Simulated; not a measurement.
# V_Ca in CaO (Fm-3m), charge +1, part 2 of 2

One charge state (+1) of a vacancy in CaO (Fm-3m), run in a cell of 54 host atoms with 1 Ca taken out.

Plane-wave PAW DFT, r2SCAN; relaxation and single points of a defect supercell at fixed charge in a uniform background.

So far: Set-up; Relaxation, r2SCAN.

## (3) Single point

Level of this step: plane-wave PAW DFT, r2SCAN; single point of a charged defect supercell on the structure relaxed with r2SCAN; PAW set soft_1.

The relaxed structure is kept and the sampling changed to a 2×2×2 shifted mesh. This run also reports how far each state near the gap is spread, and the spin density at the nuclei.

The sampling is now a 2×2×2 shifted mesh.

File qp1_M1.point/input.yaml:

```yaml
crystal:
  checkpoint: "../qp1_M1.relax_smeared.run"
  host: checkpoint
total_charge: 1
basis:
  ecutwfc: 500
  xc_grid: 2
hamiltonian:
  xc: r2scan
  pseudopotentials: { kind: paw, paw: { folder: soft_1 } }
kpoints:
  mp_grid: { grid: [2, 2, 2], shift: [0.5, 0.5, 0.5] }
magnetization:
  spin_polarized: true
  initial_magnetization: 1
  spin_locking: { lock_magnetization: hard }
scf:
  occupations: { method: fermi_dirac, width: 0.01 }
  max_iter: 60
output:
  forces: true
  eigenvalues: true
  charged_corrections:
    epsilon: 3.85
    static_epsilon: 16.67
    defect_position: [0.666667, 0.666667, 0.333333]
  eigenstates: { localisation: true }
  populations: true
  efg: {}
checkpoint:
  read: "../qp1_M1.relax_smeared.run"
  write: "../qp1_M1.point.run"
  compress: false
  write_wavefunctions: false
  write_every: 100000
```

Command:

```console
$ dft run input.yaml --threads 4 --pin off --max-ram 15073MiB --backend cpu --events-out ev --progress --plain --runs-dir out
```

Numbers of over 12 decimals in the logs are rounded to 6 here.

The program printed:

```text
[...]
Warning: the atoms were moved onto the symmetric positions of the space group found under crystal.symmetry.tolerance 1.0e-5 (fractional; [...]
[...]
Warning: checkpoint.read: the run can stay near the saved state's solution: 43 site(s) moved relative to the saved geometry (max |Δs| = 4.997e-6 fractional); [...]
crystal.checkpoint: the structure is that of <dir>, a `relax` run, at its step 11: its result, under r2scan at a charge of 1 e; 53 atoms read, 0 with a starting moment; crystal.structure_sha256 for this input is
[...]
Crystal: 53 atoms, lattice volume = 711.349 Å³
Basis set: ecut = 500 eV, 18149 PW (Γ), exchange–correlation on 150×150×150 points (8 copies of the dense FFT grid, shifted against one another)
Bands: 264, of which v1, the nominal top of the filled ones, is band 211 counted from 1 (210 counted from 0)
Symmetry: 2 space group operations
[...]
k-points: 3 of 8 (time reversal used)
[...]
Starting moments: Σ|m| = 1 μB on 53 of 53 sites; this step starts from the density that it was given
[...]
SCF iter  16: F=-62816.270319 eV  HF=-62816.270319 eV  |F-HF|=8.44e-10  |Δ(HF+E_count)|=  6.11e-10  Δρ=3.28e-7 (↑2.66e-7 ↓3.28e-7)  dr2=1.51e-9  dr2_τ=3.25e-11  dr2_m=9.54e-11  M=1.000 μB ∫|m|=2.459 μB  ethr=3.55e-12  ⟨swp⟩=2.0  Hψ=2709  notcnv=0
SCF 1 converged in 16 iterations: F = -62816.270319 eV  dr2 = 1.51e-9
[...]
this state was not tested for a lower state beside it, because the mixer in use, unlike msr1, does not test its closes by its own steps (another_mixer; see scf.mixing.algorithm and scf.lower_state_search)
SCF converged after 16 iterations
Magnetization: 1.0000 μB (211.0000 up, 210.0000 down)
Absolute magnetization: 2.4796 μB (∫|ρ↑−ρ↓|, with the PAW one-centre terms)
[...]
Per-site moments (μB) at R_I (Å): [(0.00326772, 0.919396), (-0.010707, 0.973670), (0.000618796, 0.973670), [... 50 left out ...]
Free energy (F): -62816.270319 eV
[...]
Internal energy: -62816.265353 eV  (E = F + TS)
E sigma→0 (E₀):  -62816.267836 eV
Entropy (-TS):   -0.004966 eV (-0.094 meV/atom)
Fermi energy:    7.262620 (↑ 7.248818, ↓ 7.336949) eV
[...]
--- Forces (eV/Å), atoms counted from 1 ---
  atom   1  Ca    -0.01454548    -0.02882171     0.02517108
  atom   2  O     -0.01034163    -0.00550868     0.00585598
  [... 18 atoms left out ...]
  atom  21  Ca     0.04049876    -0.07324965    -0.00600015
  [... 6 atoms left out ...]
  atom  28  O     -0.01138667    -0.01552058     0.05734471
  [... 3 atoms left out ...]
  atom  32  O     -0.01138667     0.05734471    -0.01552058
  atom  33  Ca    -0.00924654    -0.01648259    -0.01648259
  atom  34  O     -0.06764959     0.01199382     0.01199382
  atom  35  Ca     0.04049876    -0.00600015    -0.07324965
  [... 3 atoms left out ...]
  atom  39  Ca     0.04029050     0.01276060     0.05647162
  [... 4 atoms left out ...]
  atom  44  O      0.06522320    -0.00753605    -0.00753605
  [... 1 atom left out ...]
  atom  46  O      0.00867239    -0.05678563     0.01527227
  [... 3 atoms left out ...]
  atom  50  O      0.00867239     0.01527227    -0.05678563
  [... 3 atoms left out ...]
  max |Σ_I F_I| component: 2.90e-2 eV/Å
--- PAW observables at the nuclei: V_zz in 10²¹ V/m², potentials from the cell's mean, atoms counted from 1 ---
  [... 40 lines on atoms farther from the defect left out ...]
  atom  21  Ca V_zz =    -0.733782   η = 0.9067   by run symmetry: allowed
            electrostatic potential = -2217.097296 V   contact ρ = 41614.014853 e/Å³   contact ρ_s (e/Å³): all electrons -0.029819, valence -0.031817
  [... 12 lines on atoms farther from the defect left out ...]
  atom  28  O  V_zz =    +5.780829   η = 0.1033   by run symmetry: allowed
[...]
atom  32  O  V_zz =    +5.780829   η = 0.1033   by run symmetry: allowed
[...]
atom  33  Ca V_zz =    -0.677546   η = 0.9574   by run symmetry: allowed
[...]
atom  34  O  V_zz =    +5.558250   η = 0.1116   by run symmetry: allowed
[...]
atom  35  Ca V_zz =    -0.733782   η = 0.9067   by run symmetry: allowed
[...]
atom  39  Ca V_zz =    -0.700670   η = 0.9234   by run symmetry: allowed
[...]
atom  44  O  V_zz =    +5.581653   η = 0.1111   by run symmetry: allowed
[...]
atom  46  O  V_zz =    +5.690564   η = 0.1051   by run symmetry: allowed
[...]
atom  50  O  V_zz =    +5.690564   η = 0.1051   by run symmetry: allowed
[...]
--- Charged-cell corrections in eV (Makov–Payne, q = +1.000 e, ε = 3.850 of the electrons, 16.670 with the ions) ---
[...]
E_corr1          = +0.605071  (monopole, q²α_M/2εL)
  F Makov-Payne    = n/a  (the rows are of the electrons' constant alone; dft place-levels tells what screens the charge)
[...]
--- Band table (eV; the first three rows and the last of 6) ---
[...]
[... further k-points left out ...]
--- Löwdin populations: 53 sites ---
  site symbol       q [e]    m [muB]
     0     Ca      8.3195    -0.0002
     1      O      7.3236    -0.0119
  [... 18 atoms left out ...]
    20     Ca      8.3166    -0.0019
  [... 6 atoms left out ...]
    27      O      7.2212     0.2426
  [... 3 atoms left out ...]
    31      O      7.2212     0.2426
    32     Ca      8.3168    -0.0020
    33      O      7.2260     0.2333
    34     Ca      8.3166    -0.0019
  [... 3 atoms left out ...]
    38     Ca      8.3166    -0.0019
  [... 4 atoms left out ...]
    43      O      7.2258     0.2339
  [... 1 atom left out ...]
    45      O      7.2230     0.2392
  [... 3 atoms left out ...]
    49      O      7.2230     0.2392
  [... 3 atoms left out ...]
  spilling = 0.017649 (of n_electrons = 421.000000)
```

The job ended after 3.2 min (4 threads of Arm Neoverse V2, shared host; peak memory 4.9 GiB).

The column dr2 measures how far the density is from self-consistency, as an energy; F and HF (Harris–Foulkes) agree once it is small.

Under r2SCAN at a 2×2×2 shifted mesh the largest force component on this structure is 0.07 eV/Å.

From eigenstates.tsv, first k-point; energies on the run's zero. The participation number counts the atoms that a state is spread over, of 53; bands count from 0.

```csv
spin,band,energy (eV),occupation,participation,largest share on,share
down,204,7.076,1.00,20.8,O2,0.07
down,205,7.102,1.00,17.8,O34,0.14
down,206,7.105,1.00,16.4,O46,0.11
down,207,7.254,1.00,16.8,O34,0.14
down,208,7.258,1.00,16.5,O28,0.11
down,209,7.271,1.00,24.1,O46,0.06
down,210,7.470,0.00,11.0,O44,0.18
down,211,7.474,0.00,10.6,O28,0.14
down,212,12.372,0.00,43.3,Ca5,0.04
down,213,12.407,0.00,43.2,Ca5,0.03
down,214,12.411,0.00,43.3,Ca37,0.03
up,204,6.998,1.00,22.8,O38,0.06
up,205,7.024,1.00,25.4,O10,0.06
up,206,7.051,1.00,21.9,O42,0.08
up,207,7.053,1.00,21.6,O26,0.07
up,208,7.058,1.00,24.7,O38,0.06
up,209,7.180,1.00,26.3,O8,0.05
up,210,7.339,0.00,26.1,O26,0.05
up,211,7.342,0.00,25.8,O26,0.05
up,212,12.371,0.00,43.4,Ca5,0.04
up,213,12.406,0.00,43.2,Ca5,0.03
up,214,12.409,0.00,43.4,Ca37,0.03
```

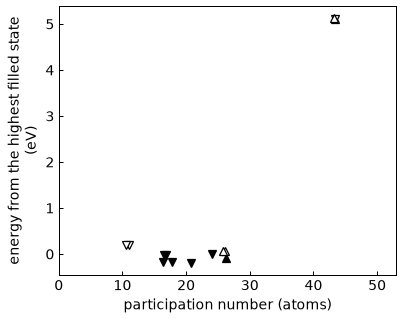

States next to the filling edge at the first k-point: energy against spread. Filled marks are occupied, open marks empty; triangles up and down are the spins.

Löwdin populations of the atoms near the centre, and their excess over far atoms of the same element, which can also hold differences between inequivalent host sites (the log counts sites from 0):

```csv
atom,distance from the centre (Å),electrons,excess
O32,2.51,7.221,-0.100
O28,2.51,7.221,-0.100
O34,2.51,7.226,-0.095
O50,2.52,7.223,-0.098
O46,2.52,7.223,-0.098
O44,2.52,7.226,-0.096
Ca21,3.28,8.317,-0.006
Ca35,3.28,8.317,-0.006
```

The largest moments in the atoms' spheres: O28 0.22, O32 0.22, O46 0.22, O50 0.22, O44 0.21, O34 0.21 μB.

From the caveats of place-levels on the r2SCAN run of this state at a 2×2×2 shifted mesh, each cut to its opening words:

- charge +1 (1 μB): it parts from the run at its places by a charge that spreads by about 2 Å along one vector (1.4 Å or more is wide), by the spins about the atoms, where the [...]
- charge +1 (1 μB): a band-filling correction moves a carrier to the host's band edge, which changes its energy by -0.192 eV
- charge +1 (1 μB): its alignment with the host at atomic sites is doubtful: the cell is too small to show whether the defect's potential has decayed: take a larger one
- charge +1 (1 μB): its moments are held at its close (magnetization.spin_locking), by a field of 0.011 eV a Bohr magneton, and its energy and levels are of the state that this [...]
- charge +1 (1 μB): flagged: stability check not made

## (4) Outcome

| Property | Result |
| --- | --- |
| charge | +1 |
| total moment | 1.00 μB, locked in the input |
| energy gained in the first finished relaxation of this state as set up | 1.25 eV, from the randomly displaced start |
| largest displacement from the ideal sites | 0.15 Å |
| atoms nearest to the centre | O 2.51, O 2.51, O 2.51, O 2.52, O 2.52, O 2.52 Å |
| states at the filling edge | filled in part |
| largest moment in an atom's sphere | 0.22 μB on O28; 5 others come within a tenth of that |

What this shows: At charge +1 the cell relaxes by 1.25 eV from its start (a figure that depends in part on that start) in its first finished relaxation; after the last one (r2SCAN) atoms stand up to 0.15 Å from the ideal sites. place-levels (r2SCAN) holds charge +1 at 1 μB, and puts (+1/0) at 0.00 eV (with band filling) above the valence top, with a gap of 4.18 eV. The energy fell by 1.247 eV from the randomly displaced start; against the sites as typed, O34 ends farthest off, by 0.15 Å, once the mean shift is taken out. Against a neutral run at the same places, place-levels reads the difference in charge as wide (2.00 Å where it is widest against the cell, wide from 1.42 Å); the carrier so read can be that of either run. Under r2SCAN at a 2×2×2 shifted mesh, some levels at the filling edge are filled in part, under a smearing of 0.01 eV. Under r2SCAN at a 2×2×2 shifted mesh, the place-levels run that reads this state adds a band-filling term of -0.19 eV, which it does where it finds carriers beyond a band edge of the host. Fixed occupations did not converge here, and a width of 0.01 eV did. Limits: r2SCAN makes the gap too small and tends to spread out bound carriers.

[Logs are printed without paths, hosts, clocks, repeated set-up lines and the standing remarks that a program may print on its own settings, such as how far it seeks lower states.]

[Hosts, paths, dates, database ids (printed as entryN), source tags and the programs' standing remarks are cut or masked in the printed files.]

[A defect's name tells the site on which it was built; relaxed atoms can leave that site.]

[For some hosts the program warned that the k-mesh of the response run may be too coarse for force constants and the static dielectric constant; such warnings are not shown here.]
